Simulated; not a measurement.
# NbN$_{2}$H$_{3}$Cl$_{2}$: molecular dynamics (part 1 of 2)

NbN$_{2}$H$_{3}$Cl$_{2}$, computed with RKS BLYP/def2-SVP.

The geometry comes from this level: PBE0-D4/def2-TZVP. Figures and captions count atoms from 1; the log counts them from 0 in places.

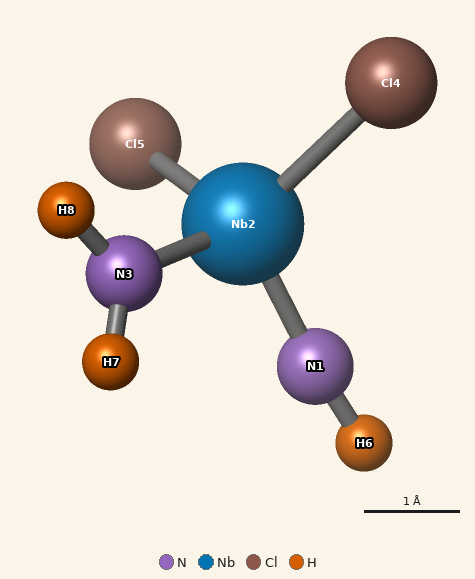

Fig. 1: The structure as given in the input (ball-and-stick view, seen at an oblique angle; atoms are numbered from 1 in the order of the input). Sticks mark near contacts. Bond lengths as drawn: Cl–Nb 2.31 Å, H–N 1.01 Å and N–Nb 1.73 to 1.94 Å.

Results in brief

| quantity | value |
| --- | --- |
| outcome | finished |
| mean temperature over the second half | 743 K |
| trajectory | 50 steps, 50 fs |
| ensemble | nvt_langevin |
| temperature in the input | 1500 K |
| time step | 1 fs |
| potential energy (last step) | −29617.6817 eV |
| SCF solution under orbital rotations (last step) | stable |
| largest force (length of the vector) (last step) | 2.745 eV/Å |
| dipole moment (last step) | 3.89 D |
| hardware | 4 threads of Arm Neoverse V2, 23 GiB of memory available, shared host |
| wall time | 56 s (CPU time 3.5 min) |
| peak memory | 0.17 GiB |

Remarks

So short a trajectory is not equilibrated. The logged temperature at the start can lie below the typed one, since it is counted over all degrees of freedom. The temperature stays far from the 1500 K of the thermostat over the second half: the run isn't equilibrated.

Input file
```yaml
crystal:
  periodic: [false, false, false]
  atoms:
    - {symbol: N, position_ang: [-0.858634, 1.141572, 0.844076]}
    - {symbol: Nb, position_ang: [-0.182948, 0.282343, -0.498303]}
    - {symbol: N, position_ang: [0.824329, -1.136288, 0.365515]}
    - {symbol: Cl, position_ang: [-1.869310, -0.602669, -1.805585]}
    - {symbol: Cl, position_ang: [1.228726, 1.663392, -1.696575]}
    - {symbol: H, position_ang: [-1.306305, 1.720218, 1.539979]}
    - {symbol: H, position_ang: [0.909387, -1.300341, 1.356610]}
    - {symbol: H, position_ang: [1.346856, -1.825227, -0.161617]}
basis:
  gaussian: {orbitals: def2-SVP}
hamiltonian: {xc: {name: BLYP}}
md: {timestep: 1 fs, n_steps: 50, ensemble: nvt_langevin, temperature: 1500, initial_velocities: maxwell_boltzmann, friction: 0.01, seed: 787}
```

Launch command:
```bash
dft run in.yaml --threads 4 --pin off --events-out ev --progress --plain --max-ram 10444MiB
```

The program's output
```
Functional definition: BLYP
  name "BLYP"
  cite "Becke, Phys. Rev. A 38, 3098 (1988) doi:10.1103/PhysRevA.38.3098"
  cite "Lee, Yang & Parr, Phys. Rev. B 37, 785 (1988) doi:10.1103/PhysRevB.37.785"
  parameter beta = 0.0042
  parameter a = 0.04918
  parameter b = 0.132
  parameter c = 0.2533
  parameter d = 0.349
  exchange = b88_x(beta = beta)
  correlation = lyp_c(a = a, b = b, c = c, d = d)
1185 factors; their error is unknown
mean field evaluation 1: about -29596.8629 eV, gradient 1.0e2 eV
mean field evaluation 2: about -29369.8502 eV, gradient 2.8e2 eV
mean field evaluation 4: about -29610.1086 eV, gradient 6.0e1 eV
mean field evaluation 8: about -29618.5279 eV, gradient 1.8e0 eV
mean field evaluation 16: about -29618.4788 eV, gradient 2.9e-3 eV
mean field -29618.47884178 eV, -1088.4590213095 hartree, gradient 2.8e-5 eV, S^2 0.000000; 0 other end points of the search recorded, 0 dependent functions left out
the calculation of the forces begins
reference -29618.47927113 eV, -1088.4590370878 hartree; 32, 32 occupied and 78, 78 virtual orbitals, 1185 factors
md step     0: t =     0.00 fs  T =  1312.5 K  F+E_penalty+E_count = -29618.47884178 eV  E_kin = 1.357230 eV  (33 SCF iters)
these checks for a lower state are left out or cut short: starts, cluster_reference, orbital_swaps, neighbouring_geometries, increment
1185 factors; their error is unknown
mean field -29618.42082223 eV, -1088.4568891302 hartree, gradient 1.1e-5 eV, S^2 0.000000; 0 other end points of the search recorded, 0 dependent functions left out
the calculation of the forces begins
reference -29618.42125192 eV, -1088.4569049211 hartree; 32, 32 occupied and 78, 78 virtual orbitals, 1185 factors
md step     1: t =     1.00 fs  T =  1405.0 K  F+E_penalty+E_count = -29618.42082223 eV  E_kin = 1.452832 eV  (33 SCF iters)
[... from here on the SCF iterations and repeated set-up lines of each step are left out, up to the last step ...]
md step     2: t =     2.00 fs  T =  1199.5 K  F+E_penalty+E_count = -29618.22940628 eV  E_kin = 1.240340 eV  (34 SCF iters)
md step     3: t =     3.00 fs  T =   978.5 K  F+E_penalty+E_count = -29618.05472599 eV  E_kin = 1.011867 eV  (33 SCF iters)
md step     4: t =     4.00 fs  T =   967.5 K  F+E_penalty+E_count = -29618.00180303 eV  E_kin = 1.000461 eV  (33 SCF iters)
md step     5: t =     5.00 fs  T =   926.5 K  F+E_penalty+E_count = -29618.04880929 eV  E_kin = 0.958093 eV  (34 SCF iters)
md step     6: t =     6.00 fs  T =  1029.9 K  F+E_penalty+E_count = -29618.10108335 eV  E_kin = 1.065021 eV  (35 SCF iters)
md step     7: t =     7.00 fs  T =   782.8 K  F+E_penalty+E_count = -29617.98739854 eV  E_kin = 0.809508 eV  (34 SCF iters)
md step     8: t =     8.00 fs  T =   631.3 K  F+E_penalty+E_count = -29617.74796587 eV  E_kin = 0.652764 eV  (33 SCF iters)
md step     9: t =     9.00 fs  T =   580.7 K  F+E_penalty+E_count = -29617.75551692 eV  E_kin = 0.600454 eV  (35 SCF iters)
md step    10: t =    10.00 fs  T =   669.4 K  F+E_penalty+E_count = -29617.88187640 eV  E_kin = 0.692252 eV  (33 SCF iters)
md step    11: t =    11.00 fs  T =   642.4 K  F+E_penalty+E_count = -29617.87539404 eV  E_kin = 0.664284 eV  (34 SCF iters)
md step    12: t =    12.00 fs  T =   501.9 K  F+E_penalty+E_count = -29617.76463498 eV  E_kin = 0.519031 eV  (34 SCF iters)
md step    13: t =    13.00 fs  T =   476.6 K  F+E_penalty+E_count = -29617.67340544 eV  E_kin = 0.492888 eV  (34 SCF iters)
md step    14: t =    14.00 fs  T =   541.9 K  F+E_penalty+E_count = -29617.69609834 eV  E_kin = 0.560399 eV  (34 SCF iters)
md step    15: t =    15.00 fs  T =   672.8 K  F+E_penalty+E_count = -29617.82401630 eV  E_kin = 0.695740 eV  (34 SCF iters)
md step    16: t =    16.00 fs  T =   646.1 K  F+E_penalty+E_count = -29617.94527817 eV  E_kin = 0.668139 eV  (34 SCF iters)
md step    17: t =    17.00 fs  T =   647.9 K  F+E_penalty+E_count = -29617.93389851 eV  E_kin = 0.670012 eV  (34 SCF iters)
md step    18: t =    18.00 fs  T =   529.3 K  F+E_penalty+E_count = -29617.85018247 eV  E_kin = 0.547365 eV  (35 SCF iters)
md step    19: t =    19.00 fs  T =   603.2 K  F+E_penalty+E_count = -29617.91027013 eV  E_kin = 0.623772 eV  (34 SCF iters)
md step    20: t =    20.00 fs  T =   806.8 K  F+E_penalty+E_count = -29618.07873801 eV  E_kin = 0.834320 eV  (35 SCF iters)
md step    21: t =    21.00 fs  T =   870.5 K  F+E_penalty+E_count = -29618.13236066 eV  E_kin = 0.900209 eV  (34 SCF iters)
md step    22: t =    22.00 fs  T =   888.9 K  F+E_penalty+E_count = -29618.08267804 eV  E_kin = 0.919218 eV  (35 SCF iters)
md step    23: t =    23.00 fs  T =   896.6 K  F+E_penalty+E_count = -29618.04396409 eV  E_kin = 0.927143 eV  (35 SCF iters)
md step    24: t =    24.00 fs  T =   916.8 K  F+E_penalty+E_count = -29618.09517751 eV  E_kin = 0.948086 eV  (32 SCF iters)
md step    25: t =    25.00 fs  T =  1202.8 K  F+E_penalty+E_count = -29618.20309709 eV  E_kin = 1.243745 eV  (34 SCF iters)
md step    26: t =    26.00 fs  T =  1174.5 K  F+E_penalty+E_count = -29618.28105532 eV  E_kin = 1.214499 eV  (34 SCF iters)
md step    27: t =    27.00 fs  T =  1195.6 K  F+E_penalty+E_count = -29618.23375914 eV  E_kin = 1.236379 eV  (35 SCF iters)
md step    28: t =    28.00 fs  T =  1048.3 K  F+E_penalty+E_count = -29618.08686956 eV  E_kin = 1.084005 eV  (35 SCF iters)
md step    29: t =    29.00 fs  T =  1068.9 K  F+E_penalty+E_count = -29618.06351631 eV  E_kin = 1.105307 eV  (33 SCF iters)
md step    30: t =    30.00 fs  T =  1013.1 K  F+E_penalty+E_count = -29618.14161514 eV  E_kin = 1.047604 eV  (34 SCF iters)
md step    31: t =    31.00 fs  T =   899.1 K  F+E_penalty+E_count = -29618.06477638 eV  E_kin = 0.929732 eV  (35 SCF iters)
md step    32: t =    32.00 fs  T =   856.1 K  F+E_penalty+E_count = -29617.91780083 eV  E_kin = 0.885234 eV  (34 SCF iters)
md step    33: t =    33.00 fs  T =   737.8 K  F+E_penalty+E_count = -29617.84740888 eV  E_kin = 0.762946 eV  (35 SCF iters)
md step    34: t =    34.00 fs  T =   652.9 K  F+E_penalty+E_count = -29617.85561079 eV  E_kin = 0.675158 eV  (34 SCF iters)
md step    35: t =    35.00 fs  T =   657.9 K  F+E_penalty+E_count = -29617.88201600 eV  E_kin = 0.680325 eV  (34 SCF iters)
md step    36: t =    36.00 fs  T =   691.0 K  F+E_penalty+E_count = -29617.89988448 eV  E_kin = 0.714561 eV  (34 SCF iters)
md step    37: t =    37.00 fs  T =   680.6 K  F+E_penalty+E_count = -29617.84972683 eV  E_kin = 0.703775 eV  (34 SCF iters)
md step    38: t =    38.00 fs  T =   531.9 K  F+E_penalty+E_count = -29617.72122620 eV  E_kin = 0.550005 eV  (34 SCF iters)
md step    39: t =    39.00 fs  T =   527.8 K  F+E_penalty+E_count = -29617.68422690 eV  E_kin = 0.545770 eV  (33 SCF iters)
md step    40: t =    40.00 fs  T =   563.0 K  F+E_penalty+E_count = -29617.73778949 eV  E_kin = 0.582187 eV  (34 SCF iters)
md step    41: t =    41.00 fs  T =   559.6 K  F+E_penalty+E_count = -29617.71037148 eV  E_kin = 0.578707 eV  (34 SCF iters)
md step    42: t =    42.00 fs  T =   553.0 K  F+E_penalty+E_count = -29617.61167295 eV  E_kin = 0.571838 eV  (34 SCF iters)
md step    43: t =    43.00 fs  T =   444.1 K  F+E_penalty+E_count = -29617.51092238 eV  E_kin = 0.459243 eV  (35 SCF iters)
md step    44: t =    44.00 fs  T =   445.9 K  F+E_penalty+E_count = -29617.48437694 eV  E_kin = 0.461103 eV  (35 SCF iters)
md step    45: t =    45.00 fs  T =   537.8 K  F+E_penalty+E_count = -29617.53350324 eV  E_kin = 0.556167 eV  (35 SCF iters)
md step    46: t =    46.00 fs  T =   555.0 K  F+E_penalty+E_count = -29617.60426726 eV  E_kin = 0.573872 eV  (35 SCF iters)
md step    47: t =    47.00 fs  T =   630.4 K  F+E_penalty+E_count = -29617.59725652 eV  E_kin = 0.651846 eV  (34 SCF iters)
md step    48: t =    48.00 fs  T =   633.2 K  F+E_penalty+E_count = -29617.51218737 eV  E_kin = 0.654747 eV  (34 SCF iters)
md step    49: t =    49.00 fs  T =   690.5 K  F+E_penalty+E_count = -29617.57068170 eV  E_kin = 0.714016 eV  (34 SCF iters)
these checks for a lower state are left out or cut short: starts, cluster_reference, orbital_swaps, neighbouring_geometries, increment
1185 factors; their error is unknown
mean field evaluation 416: about -29617.7131 eV, gradient 3.1e0 eV
mean field -29617.68129111 eV, -1088.4297118628 hartree, gradient 1.6e-5 eV, S^2 0.000000; 0 other end points of the search recorded, 0 dependent functions left out
the calculation of the forces begins
reference -29617.68172509 eV, -1088.4297278113 hartree; 32, 32 occupied and 78, 78 virtual orbitals, 1185 factors
1185 factors; their error is unknown
mean field -29617.68129111 eV, -1088.4297118628 hartree, gradient 2.5e-5 eV, S^2 0.000000; 1 other end points of the search recorded, 0 dependent functions left out
the calculation of the forces begins
reference -29617.68172509 eV, -1088.4297278113 hartree; 32, 32 occupied and 78, 78 virtual orbitals, 1185 factors
md step    50: t =    50.00 fs  T =   755.6 K  F+E_penalty+E_count = -29617.68129111 eV  E_kin = 0.781374 eV  (33 SCF iters)
```

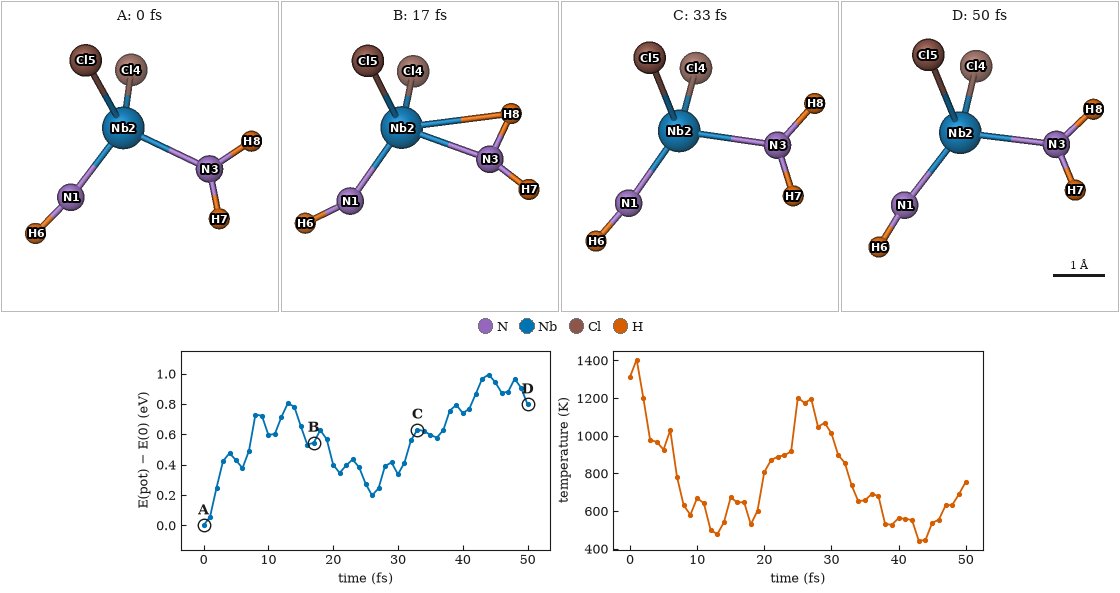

Fig. 2: Frames of the molecular dynamics (ball-and-stick, seen at a tilt) above the curves, on which the letters mark them. The trajectory kept here has 51 frames over 50 fs. The temperature starts at 1312 K, ranges from 444 to 1405 K and averages 743 K over the second half. The potential energy ends 0.798 eV above its first value. After an unweighted best fit of the last frame on the first, the root-mean-square displacement is 0.26 Å.
